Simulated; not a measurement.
# C2H9FInP: a spread of methods and bases

Aim: run C2H9FInP under a spread of inputs, and see what each costs and gives.

The runs use an electronic-structure code, Gaussian basis; the settings change from run to run.

**1. The molecule**

The structure was relaxed beforehand with PBE0-D4 in a triple-zeta def2 set. In takes a core potential in def2 sets; no spin-orbit term is included.

SMILES `[CH3][In-]([CH3])([F])[PH3+]`, 14 atoms, charge 0, spin multiplicity 1.

Atoms are counted from 1 here; the program's logs count them from 0.

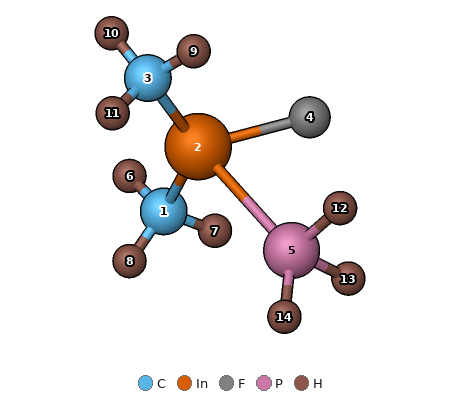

The geometry (carbon blue, indium orange, fluorine grey, phosphorus pink, hydrogen brown); atoms are numbered from 1 in the order of the file.

**2. SPW92/def2-TZVPD**

Options: charge +1, multiplicity 2, restricted open-shell orbitals, density fitting with def2-universal-jkfit.

Input file in.yaml:

```yaml
crystal:
  periodic: [false, false, false]
  atoms:
    - {symbol: C, position_ang: [-1.867914, 1.325253, -0.546558]}
    - {symbol: In, position_ang: [-0.013603, 0.641363, 0.278170]}
    - {symbol: C, position_ang: [0.853598, 0.207010, 2.187527]}
    - {symbol: F, position_ang: [1.466471, 1.015589, -1.042026]}
    - {symbol: P, position_ang: [0.549015, -1.673556, -1.228963]}
    - {symbol: H, position_ang: [-2.170942, 2.265014, -0.082691]}
    - {symbol: H, position_ang: [-1.737538, 1.485332, -1.616994]}
    - {symbol: H, position_ang: [-2.658807, 0.591233, -0.385077]}
    - {symbol: H, position_ang: [1.915720, 0.002406, 2.051486]}
    - {symbol: H, position_ang: [0.740189, 1.055950, 2.863212]}
    - {symbol: H, position_ang: [0.374352, -0.661142, 2.642567]}
    - {symbol: H, position_ang: [1.931587, -1.929580, -1.151334]}
    - {symbol: H, position_ang: [0.491142, -1.337666, -2.595316]}
    - {symbol: H, position_ang: [0.113730, -3.016306, -1.345204]}
basis:
  gaussian: {orbitals: def2-TZVPD, fitting: {mean_field: def2-universal-jkfit}}
total_charge: 1
magnetization: {spin_polarized: false, initial_magnetization: 1}
hamiltonian: {xc: {name: SPW92}}
```

On the command line:

```
$ dft run in.yaml --threads 4 --pin off --events-out ev --progress --plain --max-ram 11315MiB
```

Output:

```text
Functional definition: SPW92
  name "SPW92"
  cite "Dirac, Proc. Camb. Phil. Soc. 26, 376 (1930) doi:10.1017/S0305004100016108"
  cite "Slater, Phys. Rev. 81, 385 (1951) doi:10.1103/PhysRev.81.385"
  cite "Perdew & Wang, Phys. Rev. B 45, 13244 (1992) doi:10.1103/PhysRevB.45.13244"
  exchange = slater_x
  correlation = pw_c
735 factors; integrals over basis functions are off by at most 1.6e0 eV
mean field evaluation 1: about -19276.3097 eV, gradient 1.3e2 eV
mean field evaluation 2: about -19276.3123 eV, gradient 1.3e2 eV
mean field evaluation 4: about -19267.4878 eV, gradient 1.3e2 eV
mean field evaluation 8: about -19310.8616 eV, gradient 1.6e1 eV
mean field evaluation 16: about -19312.2551 eV, gradient 6.5e0 eV
mean field evaluation 32: about -19092.1581 eV, gradient 2.7e2 eV
mean field evaluation 64: about -19312.0873 eV, gradient 4.9e0 eV
mean field evaluation 96: about -19311.8569 eV, gradient 2.1e0 eV
mean field evaluation 128: about -19311.8961 eV, gradient 1.3e0 eV
mean field -19312.41129909 eV, -709.7180248192 hartree, gradient 2.6e-6 eV, S^2 0.750000; 14 other end points of the search recorded, 0 dependent functions left out
reference -19312.41135253 eV, -709.7180267827 hartree; 33, 32 occupied and 261, 262 virtual orbitals, 735 factors
Total energy: -19312.41135253 eV, -709.7180267827 hartree
```

Run time: 7 s. Hardware: 4 threads of AMD EPYC 9R45, shared host; peak memory 0.76 GiB.

**3. B3LYP5/def2-mTZVP**

This run has unrestricted orbitals, atoms shaken by 0.15 Å.

Input file in.yaml:

```yaml
crystal:
  periodic: [false, false, false]
  atoms:
    - {symbol: C, position_ang: [-2.020818, 1.328463, -0.676458]}
    - {symbol: In, position_ang: [0.017503, 0.788459, 0.135323]}
    - {symbol: C, position_ang: [0.759688, 0.419911, 2.210240]}
    - {symbol: F, position_ang: [1.323703, 0.864930, -0.858354]}
    - {symbol: P, position_ang: [0.581704, -1.665381, -1.211441]}
    - {symbol: H, position_ang: [-2.367111, 2.416609, -0.085112]}
    - {symbol: H, position_ang: [-1.724992, 1.564295, -1.515548]}
    - {symbol: H, position_ang: [-2.513151, 0.644710, -0.298186]}
    - {symbol: H, position_ang: [1.890454, 0.022794, 1.983639]}
    - {symbol: H, position_ang: [0.664535, 1.137047, 2.751640]}
    - {symbol: H, position_ang: [0.320864, -0.881404, 3.062740]}
    - {symbol: H, position_ang: [1.973750, -1.701742, -0.953457]}
    - {symbol: H, position_ang: [0.415862, -1.182180, -2.529538]}
    - {symbol: H, position_ang: [0.219648, -2.844683, -1.367703]}
basis:
  gaussian: {orbitals: def2-mTZVP}
magnetization: {spin_polarized: true, initial_magnetization: 0}
hamiltonian: {xc: {name: B3LYP5}}
output: {forces: true}
```

The command is unchanged.

Output, shortened:

```text
Functional definition: B3LYP5
  name "B3LYP5"
  cite "Stephens, Devlin, Chabalowski & Frisch, J. Phys. Chem. 98, 11623 (1994) doi:10.1021/j100096a001"
  cite "Becke, Phys. Rev. A 38, 3098 (1988) doi:10.1103/PhysRevA.38.3098"
  cite "Lee, Yang & Parr, Phys. Rev. B 37, 785 (1988) doi:10.1103/PhysRevB.37.785"
  cite "Vosko, Wilk & Nusair, Can. J. Phys. 58, 1200 (1980) doi:10.1139/p80-159"
[...]
1433 factors; integrals over basis functions are off by at most 1.0e-3 eV
[...]
mean field -19390.59178963 eV, -712.5911048535 hartree, gradient 2.1e-5 eV, S^2 0.000000; 0 other end points of the search recorded, 0 dependent functions left out
[...]
reference -19390.59214590 eV, -712.5911179465 hartree; 33, 33 occupied and 109, 109 virtual orbitals, 1433 factors
Total energy: -19390.59214590 eV, -712.5911179465 hartree
[...]
Atom 4 at     0.581704    -1.665381    -1.211441 Å, force     0.764940     5.262887     1.123247 eV/Å
Atom 5 at    -2.367111     2.416609    -0.085112 Å, force     0.944314    -3.044644    -1.645251 eV/Å
Atom 6 at    -1.724992     1.564295    -1.515548 Å, force     1.619079     1.547990    -8.925782 eV/Å
Atom 7 at    -2.513151     0.644710    -0.298186 Å, force    -5.307036    -6.725845     2.333793 eV/Å
Atom 8 at     1.890454     0.022794     1.983639 Å, force    -2.522779     1.447029     0.974202 eV/Å
Atom 9 at     0.664535     1.137047     2.751640 Å, force    -0.680656     8.326916     6.956340 eV/Å
Atom 10 at     0.320864    -0.881404     3.062740 Å, force     0.782112     3.601308    -2.365372 eV/Å
Atom 11 at     1.973750    -1.701742    -0.953457 Å, force    -0.152599    -0.325540    -0.544597 eV/Å
Atom 12 at     0.415862    -1.182180    -2.529538 Å, force     0.491497    -0.206470    -0.016605 eV/Å
Atom 13 at     0.219648    -2.844683    -1.367703 Å, force    -1.188390    -5.449459    -0.787971 eV/Å
Dipole moment:    -0.015185    -0.345535    -0.331725 e Å
```

Wall time 1.8 s (4 threads of AMD EPYC 9R45, shared host); peak memory 0.58 GiB.

Largest force 17.852 eV/Å, dipole 2.30 D, ⟨S²⟩ 0.000.

**4. PBEsol/ANO-RCC-VTZP**

This run has charge -1, multiplicity 2, restricted open-shell orbitals, a point charge of 2.00 e beside it, high accuracy.

Input file in.yaml:

```yaml
crystal:
  periodic: [false, false, false]
  atoms:
    - {symbol: C, position_ang: [-1.867914, 1.325253, -0.546558]}
    - {symbol: In, position_ang: [-0.013603, 0.641363, 0.278170]}
    - {symbol: C, position_ang: [0.853598, 0.207010, 2.187527]}
    - {symbol: F, position_ang: [1.466471, 1.015589, -1.042026]}
    - {symbol: P, position_ang: [0.549015, -1.673556, -1.228963]}
    - {symbol: H, position_ang: [-2.170942, 2.265014, -0.082691]}
    - {symbol: H, position_ang: [-1.737538, 1.485332, -1.616994]}
    - {symbol: H, position_ang: [-2.658807, 0.591233, -0.385077]}
    - {symbol: H, position_ang: [1.915720, 0.002406, 2.051486]}
    - {symbol: H, position_ang: [0.740189, 1.055950, 2.863212]}
    - {symbol: H, position_ang: [0.374352, -0.661142, 2.642567]}
    - {symbol: H, position_ang: [1.931587, -1.929580, -1.151334]}
    - {symbol: H, position_ang: [0.491142, -1.337666, -2.595316]}
    - {symbol: H, position_ang: [0.113730, -3.016306, -1.345204]}
basis:
  gaussian: {orbitals: ANO-RCC-VTZP, point_charges: [{charge: 2.00, position_ang: [6.527, 0.191, -0.061]}]}
total_charge: -1
magnetization: {spin_polarized: false, initial_magnetization: 1}
hamiltonian: {xc: {name: PBEsol}}
accuracy: high
```

Same command.

Output:

```text
Functional definition: PBEsol
  name "PBEsol"
  cite "Perdew et al., Phys. Rev. Lett. 100, 136406 (2008) doi:10.1103/PhysRevLett.100.136406"
  cite "Perdew, Burke & Ernzerhof, Phys. Rev. Lett. 77, 3865 (1996) doi:10.1103/PhysRevLett.77.3865"
  parent pbesol
  exchange = pbesol_x
  correlation = pbesol_c
6150 factors; integrals over basis functions are off by at most 4.8e-9 eV
mean field evaluation 1: about -174144.1184 eV, gradient 7.9e1 eV
mean field evaluation 2: about -174144.1109 eV, gradient 7.9e1 eV
mean field evaluation 4: about -174158.1685 eV, gradient 1.8e1 eV
mean field evaluation 8: about -174159.2687 eV, gradient 6.8e-1 eV
mean field evaluation 16: about -174159.2668 eV, gradient 7.2e-4 eV
mean field evaluation 32: about -174141.0903 eV, gradient 7.0e1 eV
mean field -174159.26682743 eV, -6400.2350065173 hartree, gradient 5.1e-8 eV, S^2 0.750000; 1 other end points of the search recorded, 0 dependent functions left out
reference -174159.26683439 eV, -6400.2350067727 hartree; 48, 47 occupied and 270, 271 virtual orbitals, 6150 factors
Total energy: -174159.26683439 eV, -6400.2350067727 hartree
Relativity: scalar
```

It took 65 s on 4 threads of AMD EPYC 9R45, shared host; peak memory 4.7 GiB.

**5. BLYP/x2c-TZVPPall**

Options: charge +1, multiplicity 2, restricted open-shell orbitals, a point charge of 0.50 e beside it.

Changes to in.yaml since step 4:

```diff
@@ -18,6 +18,6 @@
 basis:
-  gaussian: {orbitals: ANO-RCC-VTZP, point_charges: [{charge: 2.00, position_ang: [6.527, 0.191, -0.061]}]}
-total_charge: -1
+  gaussian: {orbitals: x2c-TZVPPall, point_charges: [{charge: 0.50, position_ang: [6.666, -0.704, -0.691]}]}
+total_charge: 1
 magnetization: {spin_polarized: false, initial_magnetization: 1}
-hamiltonian: {xc: {name: PBEsol}}
-accuracy: high
+hamiltonian: {xc: {name: BLYP}}
+output: {forces: true}
```

Same command.

Output, shortened:

```text
Functional definition: BLYP
  name "BLYP"
  cite "Becke, Phys. Rev. A 38, 3098 (1988) doi:10.1103/PhysRevA.38.3098"
  cite "Lee, Yang & Parr, Phys. Rev. B 37, 785 (1988) doi:10.1103/PhysRevB.37.785"
[...]
1894 factors; their error is unknown
[...]
mean field -174280.79773237 eV, -6404.7011848969 hartree, gradient 6.8e-6 eV, S^2 0.750000; 7 other end points of the search recorded, 0 dependent functions left out
[...]
reference -174280.79815563 eV, -6404.7012004516 hartree; 47, 46 occupied and 274, 275 virtual orbitals, 1894 factors
Total energy: -174280.79815563 eV, -6404.7012004516 hartree
Relativity: scalar
Atom 0 at    -1.867914     1.325253    -0.546558 Å, force    -2.277457     0.882053    -0.593801 eV/Å
Atom 1 at    -0.013603     0.641363     0.278170 Å, force     0.829776    -0.611309    -0.828773 eV/Å
[...]
Atom 4 at     0.549015    -1.673556    -1.228963 Å, force    -0.101959    -0.393274    -0.260707 eV/Å
Atom 5 at    -2.170942     2.265014    -0.082691 Å, force     0.333534     0.121896     0.354853 eV/Å
Atom 6 at    -1.737538     1.485332    -1.616994 Å, force     0.650282    -0.156043    -0.152684 eV/Å
Atom 7 at    -2.658807     0.591233    -0.385077 Å, force     0.225395    -0.393592     0.285413 eV/Å
Atom 8 at     1.915720     0.002406     2.051486 Å, force     0.122802     0.074961    -0.599693 eV/Å
Atom 9 at     0.740189     1.055950     2.863212 Å, force    -0.170200     0.257624    -0.139482 eV/Å
Atom 10 at     0.374352    -0.661142     2.642567 Å, force    -0.376088    -0.131770    -0.304265 eV/Å
Atom 11 at     1.931587    -1.929580    -1.151334 Å, force     0.123850     0.041212     0.077663 eV/Å
Atom 12 at     0.491142    -1.337666    -2.595316 Å, force    -0.025393     0.111064    -0.099669 eV/Å
Atom 13 at     0.113730    -3.016306    -1.345204 Å, force    -0.138757    -0.010745     0.150998 eV/Å
Dipole moment:    -0.748096    -0.352186     0.377054 e Å
```

Run time: 10 s. Hardware: 4 threads of AMD EPYC 9R45, shared host; peak memory 0.8 GiB.

Largest force 2.513 eV/Å.

(Part 1 of 2 ends here.)
